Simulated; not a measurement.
**Structural relaxation of K2LiAlF6(110) slab with NH3 (100 atoms)**

Wanted: the relaxed structure of K2LiAlF6(110) slab with NH3 (100 atoms) and its electronic structure.

Program: an electronic-structure code. Level of theory: Kohn-Sham DFT, PBE+D3(BJ), PAW (set soft_2), plane waves. Results are calculated unless marked as measured.

## 1. Set-up

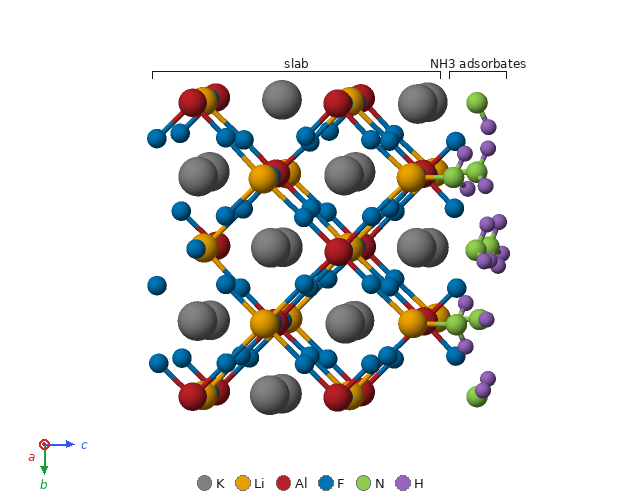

Start, viewed from the side, with the c axis across the page; potassium grey, lithium orange, aluminium red, fluorine blue, nitrogen green, hydrogen purple. Some periodic images of atoms are drawn too.

The cell holds 100 atoms: 16 K, 8 Li, 8 Al, 48 F, 5 N and 15 H. Its edges and angles: a = 7.842 Å, b = 11.090 Å, c = 28.281 Å, α = 90.0°, β = 90.0°, γ = 90.0°. It derives from K2LiAlF6 (Fm-3m, COD entry). Fm-3m (COD entry) K2LiAlF6 (cell 7.842, 7.842, 7.842, 90, 90, 90), (110) slab of 2 repeat layers, 1 x 1 surface cells, 16 Å of vacuum; atoms within 3.33 Å of the bottom held; 5 NH3 on top sites; displaced by a Gaussian of 0.03 Å. Regions: slab, 80 atoms (16 K, 8 Li, 8 Al and 48 F); NH3 adsorbates, 20 atoms (5 N and 15 H). Vacuum lies along c.

## 2. Single point at the start

The forces at the start show how far the geometry lies from a minimum of this functional.

Contents of input.yaml:

```yaml
crystal:
  lattice:
    - [7.842, 0.0, 0.0]
    - [0.0, 11.09026, 0.0]
    - [0.0, 0.0, 28.281]
  atoms:
    - { symbol: K, position: [0.24752, 0.75126, 0.32921] }
    - { symbol: K, position: [0.24888, 0.24601, 0.32873] }
    - { symbol: K, position: [0.7495, 0.49483, 0.42642] }
    - { symbol: K, position: [0.75131, 0.99627, 0.42505] }
    - { symbol: K, position: [0.75097, 0.25313, 0.3289] }
    - { symbol: K, position: [0.74915, 0.74474, 0.3279] }
    - { symbol: K, position: [0.25415, 0.50191, 0.42702] }
    - { symbol: K, position: [0.24965, 0.0002, 0.4257] }
    - { symbol: Li, position: [0.99659, 0.74979, 0.42564] }
    - { symbol: Li, position: [0.00152, 0.25585, 0.42402] }
    - { symbol: Li, position: [0.50619, 0.00248, 0.32778] }
    - { symbol: Li, position: [0.49992, 0.50055, 0.32905] }
    - { symbol: Al, position: [0.001, 0.99763, 0.32926] }
    - { symbol: Al, position: [0.49825, 0.24672, 0.42561] }
    - { symbol: Al, position: [0.50354, 0.75515, 0.42407] }
    - { symbol: Al, position: [0.00518, 0.50222, 0.32982] }
    - { symbol: F, position: [0.00045, 0.88281, 0.37433] }
    - { symbol: F, position: [0.00189, 0.11966, 0.28127] }
    - { symbol: F, position: [0.99398, 0.11638, 0.37352] }
    - { symbol: F, position: [0.00114, 0.88463, 0.28374] }
    - { symbol: F, position: [0.77053, 0.99687, 0.32667] }
    - { symbol: F, position: [0.22935, 0.99763, 0.3279] }
    - { symbol: F, position: [0.4988, 0.13891, 0.47093] }
    - { symbol: F, position: [0.50395, 0.36733, 0.38165] }
    - { symbol: F, position: [0.50123, 0.36501, 0.47261] }
    - { symbol: F, position: [0.49047, 0.13257, 0.38228] }
    - { symbol: F, position: [0.27123, 0.24894, 0.4242] }
    - { symbol: F, position: [0.7279, 0.25065, 0.42595] }
    - { symbol: F, position: [0.50286, 0.63366, 0.47062] }
    - { symbol: F, position: [0.508, 0.86686, 0.37911] }
    - { symbol: F, position: [0.50201, 0.86778, 0.47108] }
    - { symbol: F, position: [0.50649, 0.63647, 0.37824] }
    - { symbol: F, position: [0.26139, 0.75157, 0.4265] }
    - { symbol: F, position: [0.73339, 0.74991, 0.42797] }
    - { symbol: F, position: [0.99472, 0.38255, 0.37312] }
    - { symbol: F, position: [0.99431, 0.62017, 0.28119] }
    - { symbol: F, position: [0.99389, 0.61549, 0.37355] }
    - { symbol: F, position: [0.0126, 0.38429, 0.28316] }
    - { symbol: F, position: [0.77026, 0.49933, 0.32656] }
    - { symbol: F, position: [0.23795, 0.49914, 0.32707] }
    - { symbol: K, position: [0.25103, 0.24488, 0.52451] }
    - { symbol: K, position: [0.2543, 0.75102, 0.52316] }
    - { symbol: K, position: [0.75571, 0.00385, 0.62387] }
    - { symbol: K, position: [0.74488, 0.49335, 0.62185] }
    - { symbol: K, position: [0.75078, 0.75273, 0.52639] }
    - { symbol: K, position: [0.74809, 0.24847, 0.52465] }
    - { symbol: K, position: [0.25037, 0.0069, 0.62148] }
    - { symbol: K, position: [0.25746, 0.50144, 0.62323] }
    - { symbol: Li, position: [0.99913, 0.2504, 0.62272] }
    - { symbol: Li, position: [0.99524, 0.74682, 0.62466] }
    - { symbol: Li, position: [0.5023, 0.49798, 0.52346] }
    - { symbol: Li, position: [0.50111, 0.00152, 0.52434] }
    - { symbol: Al, position: [0.99583, 0.5039, 0.52503] }
    - { symbol: Al, position: [0.50345, 0.74785, 0.6242] }
    - { symbol: Al, position: [0.49953, 0.24647, 0.6222] }
    - { symbol: Al, position: [0.00464, 0.99881, 0.52388] }
    - { symbol: F, position: [0.00377, 0.38294, 0.56976] }
    - { symbol: F, position: [0.00184, 0.61363, 0.47939] }
    - { symbol: F, position: [0.99978, 0.61332, 0.56909] }
    - { symbol: F, position: [0.00165, 0.38677, 0.47845] }
    - { symbol: F, position: [0.7715, 0.50355, 0.52449] }
    - { symbol: F, position: [0.22648, 0.49915, 0.52424] }
    - { symbol: F, position: [0.49914, 0.63466, 0.66811] }
    - { symbol: F, position: [0.50122, 0.86619, 0.57574] }
    - { symbol: F, position: [0.50062, 0.86574, 0.66698] }
    - { symbol: F, position: [0.49744, 0.63119, 0.57769] }
    - { symbol: F, position: [0.26658, 0.7534, 0.62065] }
    - { symbol: F, position: [0.7243, 0.75331, 0.62354] }
    - { symbol: F, position: [0.50339, 0.13564, 0.66695] }
    - { symbol: F, position: [0.50201, 0.3628, 0.57835] }
    - { symbol: F, position: [0.50335, 0.36309, 0.66514] }
    - { symbol: F, position: [0.50388, 0.13494, 0.57799] }
    - { symbol: F, position: [0.26902, 0.25363, 0.62241] }
    - { symbol: F, position: [0.7321, 0.24676, 0.62113] }
    - { symbol: F, position: [0.99785, 0.88526, 0.56837] }
    - { symbol: F, position: [2.0e-05, 0.11068, 0.48131] }
    - { symbol: F, position: [0.99738, 0.12193, 0.56838] }
    - { symbol: F, position: [0.99656, 0.88632, 0.47923] }
    [... 16 atom lines left out ...]
    - { symbol: H, position: [0.6491, 0.5376, 0.71678] }
    - { symbol: H, position: [0.74813, 0.41346, 0.71679] }
    - { symbol: "N", position: [0.25685, 0.49897, 0.70394] }
    - { symbol: H, position: [0.27508, 0.41334, 0.71786] }
    - { symbol: H, position: [0.33652, 0.56151, 0.71846] }
    - { symbol: H, position: [0.12996, 0.52375, 0.71747] }
kpoints:
  mp_grid: { grid: [2, 1, 1] }
hamiltonian:
  xc: pbe
  dispersion: d3bj
scf:
  occupations: { method: fermi_dirac, width: 0.05 }
output:
  forces: true
```

The run is started by

```
$ dft run input.yaml --threads 4 --pin off --max-ram 8192MiB --backend cpu --events-out ev --progress --plain --runs-dir out
```

Numbers of over 12 decimals in the logs are rounded to 6 here.

Log:

```text
Engine: dft, aarch64-unknown-linux-gnu
Pseudopotentials: kind: paw
Pseudopotential: K, paw, valence charge 9, recommended cutoff 420 eV (normal), K.paw
Pseudopotential: Li, paw, valence charge 3, recommended cutoff 420 eV (normal), Li.paw
Pseudopotential: Al, paw, valence charge 3, recommended cutoff 420 eV (normal), Al.paw
Pseudopotential: F, paw, valence charge 7, recommended cutoff 420 eV (normal), F.paw
Pseudopotential: N, paw, valence charge 5, recommended cutoff 420 eV (normal), N.paw
Pseudopotential: H, paw, valence charge 1, recommended cutoff 420 eV (normal), H.paw
[... 5 lines on functional and potentials left out ...]
Crystal: 100 atoms, lattice volume = 2459.593 Å³
Basis set: ecut = 420 eV, 48101 PW (Γ), exchange–correlation on 108×150×384 points (8 copies of the dense FFT grid, shifted against one another)
Bands: 384, of which v1, the nominal top of the filled ones, is band 284 counted from 1 (283 counted from 0)
Symmetry: 1 space group operations
Space group: P1 (ITA 1), of the structure as read, at distance tolerance 1.3e-4 Å
k-points: 2
[... 13 lines on functional and potentials left out ...]
Initial density: superposition of atomic densities (neutral atoms: chi_scale 0, normalization atom), corrected by the library's trained network
Initial wavefunctions: pseudopotential atomic-orbital guess
Functional: x = pbe(κ = 0.804, μ = 0.219515), c = pbe(β = 0.066725)
SCF iter   1: F=—  HF=-71629.189085 eV  |F-HF|=—  |Δ(HF+E_count)|=         —  Δρ=1.85e-3  dr2=1.98e-1  ethr=1.77e-3  ⟨swp⟩=6.0  Hψ=3384  notcnv=0  defer=143
preconditioner: auto → Resta (q_TF=auto, 2.137 Å⁻¹)  ε∞=2.0  [insulator: Δε(μ)=3.738 eV  Ē_g=16.791 eV  σ=0.050 eV  W_gap=1.00  n_scr=408 (ndim 8)  ℏωp=17.1 eV  f_vac=0.542  D(μ)=0.00/eV (n_scr^D=0)  ε∞_Penn≈2.0  vacuum switching on, ρ_ref=2.0e-2 e/Å³]
SCF iter   2: F=—  HF=-71629.152222 eV  |F-HF|=—  |Δ(HF+E_count)|=   3.69e-2  Δρ=9.09e-4  dr2=4.54e-2  ethr=3.49e-5  ⟨swp⟩=2.0  Hψ=1319  notcnv=0  defer=185
SCF iter   3: F=—  HF=-71629.142527 eV  |F-HF|=—  |Δ(HF+E_count)|=   9.70e-3  Δρ=6.11e-4  dr2=8.92e-3  ethr=7.99e-6  ⟨swp⟩=2.0  Hψ=1038  notcnv=0  defer=75
automatic band count: iteration 3 solves 329 bands in place of 384: the levels show a gap, and the empty bands left out lie too high to hold charge; the band table lists the bands solved (type scf.n_extra_bands for more)
SCF iter   4: F=—  HF=-71629.140329 eV  |F-HF|=—  |Δ(HF+E_count)|=   2.20e-3  Δρ=1.65e-4  dr2=4.97e-4  ethr=1.57e-6  ⟨swp⟩=2.0  Hψ=1206  notcnv=0  defer=82
SCF iter   5: F=—  HF=-71629.140259 eV  |F-HF|=—  |Δ(HF+E_count)|=   7.01e-5  Δρ=7.08e-5  dr2=7.47e-5  ethr=8.76e-8  ⟨swp⟩=2.0  Hψ=1016  notcnv=0  defer=82
SCF iter   6: F=—  HF=-71629.138772 eV  |F-HF|=—  |Δ(HF+E_count)|=   1.49e-3  Δρ=2.83e-5  dr2=1.16e-5  ethr=1.32e-8  ⟨swp⟩=2.5  Hψ=1145  notcnv=0  defer=82
SCF iter   7: F=—  HF=-71629.138775 eV  |F-HF|=—  |Δ(HF+E_count)|=   3.47e-6  Δρ=8.13e-6  dr2=8.16e-7  ethr=2.05e-9  ⟨swp⟩=2.0  Hψ=1048  notcnv=0  defer=82
SCF iter   8: F=—  HF=-71629.138776 eV  |F-HF|=—  |Δ(HF+E_count)|=   7.62e-7  Δρ=3.93e-6  dr2=2.12e-7  ethr=1.44e-10  ⟨swp⟩=2.5  Hψ=1157  notcnv=0  defer=82
SCF iter   9: F=-71629.138776 eV  HF=-71629.138776 eV  |F-HF|=6.18e-9  |Δ(HF+E_count)|=   4.56e-8  Δρ=6.70e-7  dr2=5.66e-9  ethr=1.76e-11  ⟨swp⟩=4.0  Hψ=2272  notcnv=0
SCF 1 converged in 9 iterations: F = -71629.138776 eV  dr2 = 5.66e-9
  greatest PAW one-centre occupation: 1.000 electrons in one spin orbital (limit 2), on the Li atom at site 48 (counted from 0), in its partial waves of l = 0
SCF converged after 9 iterations
Free energy (F): -71629.138776 eV
Harris-Foulkes:  -71629.138776 eV  (|F-HF|=6.18e-9)
Internal energy: -71629.138776 eV  (E = F + TS)
E sigma→0 (E₀):  -71629.138776 eV
Fermi energy:    0.268067 eV
--- Per-component energies (eV) ---
  E_band       = -6823.495834
  E_kinetic    = 15354.228045
  E_local      = -554239.465052  (includes V_loc(G=0)·N_el)
  E_nonlocal   = 3794.262867
  E_hartree    = 270338.132552
  E_xc         = -6887.689425
  E_vxc        = -8518.555146  (∫ρ·V_xc dr)
  E_paw        = -26703.985040  (= ΣΔE_a)
  E_vpaw       = -3890.305744  (= ΣTr[D̂ρ^β])
  E_aug_tail   = 0.079981  (compensation charges beyond the density's cutoff)
  E_ewald      = 226726.362697
  E_disp       = -11.065403  (pairwise vdW)
  E_smearing   = -0.000000  (= −TS)
  E_closure    = -0.000000  (closes the sum)
  Σ components = -71629.138776   (vs F -71629.138776, Δ=0.00e0)
--- Forces (eV/Å), atoms counted from 1 ---
  atom   1  K     -0.77884237    -0.04018055    -0.61498194
  atom   2  K     -0.82984277     0.13921884    -0.64047834
  atom   3  K      0.08636252     0.15700674     0.15035524
  atom   4  K      0.18121121     0.22540535     0.28952128
  atom   5  K      0.83582539    -0.03820115    -0.59968059
  atom   6  K      0.88967941     0.08561659    -0.64303262
  atom   7  K     -0.12235773    -0.06354622     0.18371839
  atom   8  K     -0.20299991     0.00382483     0.17026305
  atom   9  Li     0.01180061    -0.01317228     0.11794567
  atom  10  Li    -0.04505281    -0.01417007     0.13634779
  atom  11  Li     0.04673024    -0.07943096     0.86725710
  atom  12  Li     0.03842164    -0.03145484     0.85934613
  atom  13  Al    -0.26338935     0.65414852    -3.42742022
  atom  14  Al     0.29432687     1.30323899     0.91434572
[...]
atom  99  H      0.38225819    -0.21523198    -0.04082831
  atom 100  H      2.07578222    -0.53348677    -0.47047184
  max |Σ_I F_I| component: 4.98e-4 eV/Å
```

The job ended after 40 s (4 threads of Arm Neoverse V2, shared host; peak memory 4.9 GiB).

The program notes that it cut back its work space to fit the memory limit.

Read from the output:

```yaml
free_energy: -71629.1388 eV
free_energy_per_atom: -716.2914 eV/atom
scf_cycles: 9
r_m_s_force_component: 0.9923 eV/Å
longest_force: 5.119 eV/Å
fermi_energy: 0.2681 eV
```

The r.m.s. force component of 0.99 eV/Å sets the starting point.

Neighbours are counted within 3.23 Å (F-K), 2.33 Å (F-Al), 2.46 Å (F-Li), 3.21 Å (K-N), 1.27 Å (H-N), 2.33 Å (Li-N).

Length of the force by element and coordination:

```tsv
element	coordination	atoms	mean length of the force (eV/Å)	spread	least	most
Al	all	8	2.15	1.02	1.10	4.19
F	all	48	0.941	0.476	0.200	1.99
F	3	8	0.816	0.397	0.200	1.43
F	5	8	1.35	0.489	0.469	1.99
F	6	32	0.868	0.434	0.232	1.94
H	all	15	1.45	0.758	0.339	2.80
K	all	16	0.946	0.922	0.113	3.02
K	9	5	0.971	0.154	0.672	1.10
K	10	3	2.73	0.210	2.53	3.02
K	12	8	0.261	0.0994	0.113	0.423
Li	all	8	1.47	1.86	0.119	5.04
Li	4	2	0.867	0.0057	0.861	0.872
Li	5	2	4.63	0.410	4.22	5.04
Li	6	4	0.182	0.0581	0.119	0.271
N	all	5	4.01	0.825	3.03	5.12
```

(Part 1 of 3 ends here.)

[Logs are printed without paths, hosts, clocks, repeated set-up lines and the standing remarks that a program may print on its own settings, such as how far it seeks lower states.]

[Hosts, paths, dates, database ids (printed as entryN), source tags and the programs' standing remarks are cut or masked in the printed files.]
